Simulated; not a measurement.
**GaCuSe2 (I-42d): G0W0 against the exchange fraction of its start**

How do the start's gap and the G0W0 gap of GaCuSe2 (I-42d) follow the exact-exchange fraction?

Program: an electronic-structure code. Level of theory: G0W0 on a series of starts, plane waves, PAW. Results are calculated unless marked as measured.

**Experimental background.**

- Gap 1.7 eV: thermal gap from Hall coefficient in intrinsic region, perpendicular to c; temperature-dependent Hall effect; bulk crystal (n-type Bridgman-grown single crystal) (“Growth and anisotropy of transport properties of CuGaSe2 single crystals”, 2018, pmc:6251020).

- Gap 1.72 eV: thermal gap from intrinsic conductivity perpendicular to c, 380-530 K; temperature-dependent electrical conductivity; bulk crystal (n-type Bridgman-grown single crystal) (“Growth and anisotropy of transport properties of CuGaSe2 single crystals”, 2018, pmc:6251020).

Most raw output is cut from this account.

In doubt: one-shot GW on d or f shells is unsure, so the values of those runs are not to be relied on; masses and optical values from hybrid runs of this build are listed as unsure, which bears on the screening that GW takes from such a start.

## 1. Set-up

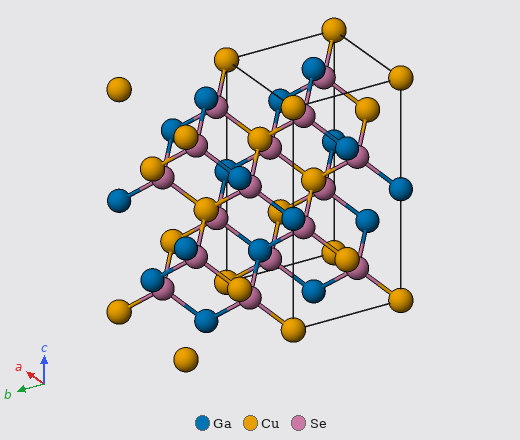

The starting structure, seen from a free direction (gallium blue, copper orange, selenium pink). 1×2×1 cells are drawn. This picture shows the conventional cell, with its axes. Bonds to atoms that aren't drawn are left out. Some periodic images of atoms are drawn too.

The cell and positions come from the Crystallography Open Database and are kept as given unless a step says otherwise.

## 2. Start PBE

G0W0 replaces the xc potential by the self-energy, built once from these orbitals. Only a window of levels is corrected, while the sums run over the empty bands that the input names. This step takes PAW set soft_1 files.

This step: G0W0 on PBE, plane waves, PAW; PAW set soft_1.

input.yaml reads:

```yaml
crystal:
  lattice:
    - [-2.80955, 2.80955, 5.513]
    - [2.80955, -2.80955, 5.513]
    - [2.80955, 2.80955, -5.513]
  atoms:
    - { symbol: Ga, position: [0.5, 0.5, 0.0] }
    - { symbol: Ga, position: [0.25, 0.75, 0.5] }
    - { symbol: Cu, position: [0.0, 0.0, 0.0] }
    - { symbol: Cu, position: [0.75, 0.25, 0.5] }
    - { symbol: Se, position: [0.375, 0.37562, 0.50062] }
    - { symbol: Se, position: [0.62438, 0.125, 0.99938] }
    - { symbol: Se, position: [0.875, 0.87438, 0.49938] }
    - { symbol: Se, position: [0.12562, 0.625, 0.00062] }
kpoints:
  mp_grid: { grid: [4, 4, 4] }
hamiltonian:
  xc: pbe
  pseudopotentials: { kind: paw, paw: { folder: soft_1 } }
scf:
  occupations: { method: fixed }
gw:
  n_empty_bands: 726
  ecut_chi: 150.0
  qp_bands: [v2, c2]
  qp_kpoints: band_edges
  screening: { model: contour_deformation }
```

Command:

```console
$ dft run input.yaml --threads 2 --pin off --max-ram 92160MiB --backend cuda --events-out ev --progress --plain --runs-dir out --devices 1 --max-vram 13GiB
```

It took 1.8 min on 1 × NVIDIA H100 80GB HBM3 (shared by 6 runs) with 2 threads of AMD EPYC 7R13 (Zen 3), shared host; peak memory 3.3 GiB.

Numbers from this step:

```
bands summed                                 : 790
RPA ε∞ on this mesh (eigenvalues)            : 45.69, 45.69, 136.1
plane waves in the screening matrix          : 727
q-points in the mesh                         : 64
G0W0 gap on the mesh                         : 0.6940 eV
k of the valence top                         : 0, 0, 0
k of the conduction bottom                   : 0, 0, 0
starting gap on the mesh                     : 0.2316 eV
Z at the valence top                         : 0.6656
Z at the conduction bottom                   : 0.7270
least direct G0W0 gap on the computed points : 0.6940 eV
```

The gap on the mesh goes from 0.23 eV to 0.69 eV, a correction of +0.46 eV. Between the two edge states, bare exchange in place of the xc potential would open the gap by 8.64 eV, and correlation takes back 8.18 eV.

## 3. Start PBE with 5 % exact exchange

The share of exact exchange in the start is moved, to follow start and result together. These starts are built on PBE, whatever the semilocal base run was.

This step: G0W0 on PBE with a share 0.05 of exact exchange, plane waves, PAW; PAW set soft_1.

Edit input.yaml of step 2 so:

```diff
@@ -17,3 +17,3 @@
 hamiltonian:
-  xc: pbe
+  xc: { exchange: pbe, correlation: pbe, exx: { coeff: 0.05 } }
   pseudopotentials: { kind: paw, paw: { folder: soft_1 } }
```

Wall time 3.3 min (1 × NVIDIA H100 80GB HBM3 (shared by 6 runs) with 2 threads); peak memory 3.8 GiB.

Numbers from this step:

```
bands summed                                 : 790
RPA ε∞ on this mesh (eigenvalues)            : 15.01, 15.01, 20.12
plane waves in the screening matrix          : 727
q-points in the mesh                         : 64
G0W0 gap on the mesh                         : 0.9153 eV
k of the valence top                         : 0, 0, 0
k of the conduction bottom                   : 0, 0, 0
starting gap on the mesh                     : 0.5729 eV
Z at the valence top                         : 0.7002
Z at the conduction bottom                   : 0.7593
least direct G0W0 gap on the computed points : 0.9153 eV
```

Against the run with 4×4×4 mesh, 726 empty bands, screening to 150 eV, PAW set soft_1 files on PBE, the gap moves by +0.22 eV, while the start moved by +0.34 eV.

## 4. Start PBE with 40 % exact exchange

This step: G0W0 on PBE with a share 0.4 of exact exchange, plane waves, PAW; PAW set soft_1.

Edit input.yaml of step 3 so:

```diff
@@ -17,3 +17,3 @@
 hamiltonian:
-  xc: { exchange: pbe, correlation: pbe, exx: { coeff: 0.05 } }
+  xc: { exchange: pbe, correlation: pbe, exx: { coeff: 0.4 } }
   pseudopotentials: { kind: paw, paw: { folder: soft_1 } }
```

Elapsed: 3.9 min, on 1 × NVIDIA H100 80GB HBM3 (shared by 6 runs) with 2 threads; peak memory 3.8 GiB; 4.9 min of CPU time.

Numbers from this step:

```yaml
bands_summed: 790
rpa_eps_infinity_on_this_mesh_eigenvalues: 4.743, 4.743, 4.748
plane_waves_in_the_screening_matrix: 727
g0w0_gap_on_the_mesh: 2.038 eV
k_of_the_valence_top: 0, 0, 0
k_of_the_conduction_bottom: 0, 0, 0
starting_gap_on_the_mesh: 3.234 eV
least_direct_g0w0_gap_on_the_computed_points: 2.038 eV
```

Against the run with 4×4×4 mesh, 726 empty bands, screening to 150 eV, PAW set soft_1 files on PBE with 5 % exact exchange, the gap moves by +1.12 eV, while the start moved by +2.66 eV.

## 5. Start PBE with 50 % exact exchange

This step: G0W0 on PBE with a share 0.5 of exact exchange, plane waves, PAW; PAW set soft_1.

Edit input.yaml of step 4 so:

```diff
@@ -17,3 +17,3 @@
 hamiltonian:
-  xc: { exchange: pbe, correlation: pbe, exx: { coeff: 0.4 } }
+  xc: { exchange: pbe, correlation: pbe, exx: { coeff: 0.5 } }
   pseudopotentials: { kind: paw, paw: { folder: soft_1 } }
```

It took 4.7 min on 1 × NVIDIA H100 80GB HBM3 (shared by 6 runs) with 2 threads; peak memory 3.7 GiB.

This step gave:

- bands summed: 790
- RPA ε∞ on this mesh (eigenvalues): 4.231, 4.231, 4.232
- plane waves in the screening matrix: 727
- G0W0 gap on the mesh: 2.332 eV
- k of the valence top: 0, 0, 0
- k of the conduction bottom: 0, 0, 0
- starting gap on the mesh: 4.045 eV
- least direct G0W0 gap on the computed points: 2.332 eV

Against the run with 4×4×4 mesh, 726 empty bands, screening to 150 eV, PAW set soft_1 files on PBE with 40 % exact exchange, the gap moves by +0.29 eV, while the start moved by +0.81 eV.

## 6. Start PBE with 60 % exact exchange

This step: G0W0 on PBE with a share 0.6 of exact exchange, plane waves, PAW; PAW set soft_1.

Edit input.yaml of step 5 so:

```diff
@@ -17,3 +17,3 @@
 hamiltonian:
-  xc: { exchange: pbe, correlation: pbe, exx: { coeff: 0.5 } }
+  xc: { exchange: pbe, correlation: pbe, exx: { coeff: 0.6 } }
   pseudopotentials: { kind: paw, paw: { folder: soft_1 } }
```

It took 5.3 min on 1 × NVIDIA H100 80GB HBM3 (shared by 6 runs) with 2 threads; peak memory 3.7 GiB; 6.5 min of CPU time.

Numbers from this step:

```yaml
bands_summed: 790
rpa_eps_infinity_on_this_mesh_eigenvalues: 3.846, 3.846, 3.847
plane_waves_in_the_screening_matrix: 727
g0w0_gap_on_the_mesh: 2.622 eV
k_of_the_valence_top: 0, 0, 0
k_of_the_conduction_bottom: 0, 0, 0
starting_gap_on_the_mesh: 4.869 eV
least_direct_g0w0_gap_on_the_computed_points: 2.622 eV
```

Against the run with 4×4×4 mesh, 726 empty bands, screening to 150 eV, PAW set soft_1 files on PBE with 50 % exact exchange, the gap moves by +0.29 eV, while the start moved by +0.82 eV.

## 7. Start PBE with 90 % exact exchange

This step: G0W0 on PBE with a share 0.9 of exact exchange, plane waves, PAW; PAW set soft_1.

Edit input.yaml of step 6 so:

```diff
@@ -17,3 +17,3 @@
 hamiltonian:
-  xc: { exchange: pbe, correlation: pbe, exx: { coeff: 0.6 } }
+  xc: { exchange: pbe, correlation: pbe, exx: { coeff: 0.9 } }
   pseudopotentials: { kind: paw, paw: { folder: soft_1 } }
```

The job ended after 4.8 min (1 × NVIDIA H100 80GB HBM3 (shared by 6 runs) with 2 threads; peak memory 3.7 GiB; 6 min of CPU time).

This step gave:

```yaml
bands_summed: 790
rpa_eps_infinity_on_this_mesh_eigenvalues: 3.095, 3.095, 3.097
plane_waves_in_the_screening_matrix: 727
g0w0_gap_on_the_mesh: 3.455 eV
k_of_the_valence_top: 0, 0, 0
k_of_the_conduction_bottom: 0, 0, 0
starting_gap_on_the_mesh: 7.390 eV
least_direct_g0w0_gap_on_the_computed_points: 3.455 eV
```

Against the run with 4×4×4 mesh, 726 empty bands, screening to 150 eV, PAW set soft_1 files on PBE with 60 % exact exchange, the gap moves by +0.83 eV, while the start moved by +2.52 eV.

## 8. Start Hartree-Fock

This step: G0W0 on Hartree-Fock, plane waves, PAW; PAW set soft_1.

Edit input.yaml of step 7 so:

```diff
@@ -17,3 +17,3 @@
 hamiltonian:
-  xc: { exchange: pbe, correlation: pbe, exx: { coeff: 0.9 } }
+  xc: hf
   pseudopotentials: { kind: paw, paw: { folder: soft_1 } }
```

The job ended after 4.5 min (1 × NVIDIA H100 80GB HBM3 (shared by 6 runs) with 2 threads; peak memory 3.7 GiB).

This step gave:

```
bands summed                                 : 790
RPA ε∞ on this mesh (eigenvalues)            : 2.895, 2.895, 2.896
plane waves in the screening matrix          : 727
G0W0 gap on the mesh                         : 3.717 eV
k of the valence top                         : 0, 0, 0
k of the conduction bottom                   : 0, 0, 0
starting gap on the mesh                     : 8.307 eV
least direct G0W0 gap on the computed points : 3.717 eV
```

Against the run with 4×4×4 mesh, 726 empty bands, screening to 150 eV, PAW set soft_1 files on PBE with 90 % exact exchange, the gap moves by +0.26 eV, while the start moved by +0.92 eV.

## 9. The series

All with 4×4×4 mesh, 726 empty bands, screening to 150 eV, PAW set soft_1 files. The hybrids mix exact exchange into PBE; the row at zero is PBE, and that at one is Hartree-Fock, without correlation. Times are wall times on 1 × NVIDIA H100 80GB HBM3 (shared by 6 runs) with 2 threads of AMD EPYC 7R13 (Zen 3), shared host, good to a factor of about two.

| exact-exchange fraction | starting gap (eV) | G0W0 gap (eV) | shift (eV) | mean RPA ε∞ | time |
| --- | --- | --- | --- | --- | --- |
| 0 | 0.23 | 0.69 | +0.46 | 75.82 | 1.8 min |
| 0.05 | 0.57 | 0.92 | +0.34 | 16.71 | 3.3 min |
| 0.4 | 3.23 | 2.04 | −1.20 | 4.74 | 3.9 min |
| 0.5 | 4.04 | 2.33 | −1.71 | 4.23 | 4.7 min |
| 0.6 | 4.87 | 2.62 | −2.25 | 3.85 | 5.3 min |
| 0.9 | 7.39 | 3.46 | −3.93 | 3.10 | 4.8 min |
| 1 | 8.31 | 3.72 | −4.59 | 2.90 | 4.5 min |

The parts of the quasiparticle energy at the two band edges (eV; QP = start + Σx + Σc − Vxc):

| run | edge | start | Σx | Σc | Vxc | Z | QP |
| --- | --- | --- | --- | --- | --- | --- | --- |
| PBE | valence top | 8.54 | -31.69 | 4.60 | -26.75 | 0.67 | 8.20 |
| PBE | conduction bottom | 8.77 | -11.19 | -3.57 | -14.89 | 0.73 | 8.90 |
| Hartree-Fock | valence top | 5.30 | -22.69 | 1.58 | -22.66 | 0.88 | 6.86 |
| Hartree-Fock | conduction bottom | 13.61 | -8.89 | -3.06 | -8.92 | 0.89 | 10.58 |

For a hybrid start, Vxc holds its share of exact exchange.

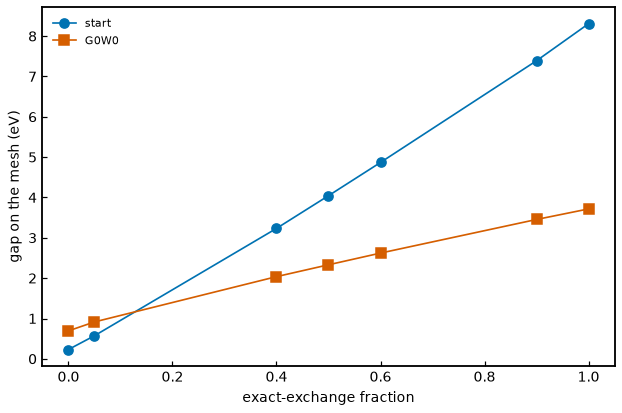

Starting and G0W0 gaps against the exact-exchange fraction.

## 10. Outcome

```json
{
 "PBE": "start 0.23 eV, G0W0 0.69 eV",
 "PBE with 5 % exact exchange": "start 0.57 eV, G0W0 0.92 eV",
 "PBE with 40 % exact exchange": "start 3.23 eV, G0W0 2.04 eV",
 "PBE with 50 % exact exchange": "start 4.04 eV, G0W0 2.33 eV",
 "PBE with 60 % exact exchange": "start 4.87 eV, G0W0 2.62 eV",
 "PBE with 90 % exact exchange": "start 7.39 eV, G0W0 3.46 eV",
 "Hartree-Fock": "start 8.31 eV, G0W0 3.72 eV",
 "known limits": "not at the basis limit; mesh may overstate the screening; d shell near the gap, gap tends to lie low; no spin-orbit coupling; coarse k mesh"
}
```

From 0 to 1 the starting gap changes by +8.08 eV and the G0W0 gap by +3.02 eV, while the mean ε∞ goes from 75.82 to 2.90. Against experiment, by G0W0@PBE: the gap of 0.69 eV lies −1.01 eV from the measured 1.7 eV (transport, 2018); the gap of 0.69 eV lies −1.03 eV from the measured 1.72 eV (transport, 2018). The fundamental gap at the top of the series is 3.72 eV. These are gaps on a coarse mesh. The calculation has static nuclei and no excitons; a measured gap holds zero-point and thermal motion, which mostly lowers it. Bands and cutoff are finite, so the gap is not at the basis limit. The miss can reach some tenths of an eV and take either sign; the mesh is an error of its own. The 4×4×4 mesh is coarse for this cell (its supercell is 27 Å along the shortest edge). The RPA ε∞ on it, from the PBE start, is 45.69 and 136.09; such meshes misread the long-range screening, most where the gap is narrow. The program warns that the mesh is coarse for exact exchange, which bears on the hybrid start's gap. For the PBE start: The RPA ε∞ on this mesh reaches over 25; with a narrow direct gap a coarse mesh can overstate it, and the correction is then too small. A d shell, filled or nearly so, lies near the gap. One-shot GW converges very slowly in bands there, not always from below, and on a semilocal start the gap tends to come out low; starts rich in exact exchange can overshoot instead. The many-body steps are scalar-relativistic: spin-orbit coupling is not in them.

[Paths, hosts, dates, memory and timing lines, banners, echoed tables and standing remarks are left out of the program output.]

[Logs are printed without paths, hosts, clocks, repeated set-up lines and the standing remarks that a program may print on its own settings, such as how far it seeks lower states.]

[Runs of the session that timed out or met a known fault of the program may be left out.]

[Cells called generated may have been cut or substituted from an entry of the Crystallography Open Database or the Materials Project.]

[Hosts, paths, dates, database ids (printed as entryN), source tags and the programs' standing remarks are cut or masked in the printed files.]
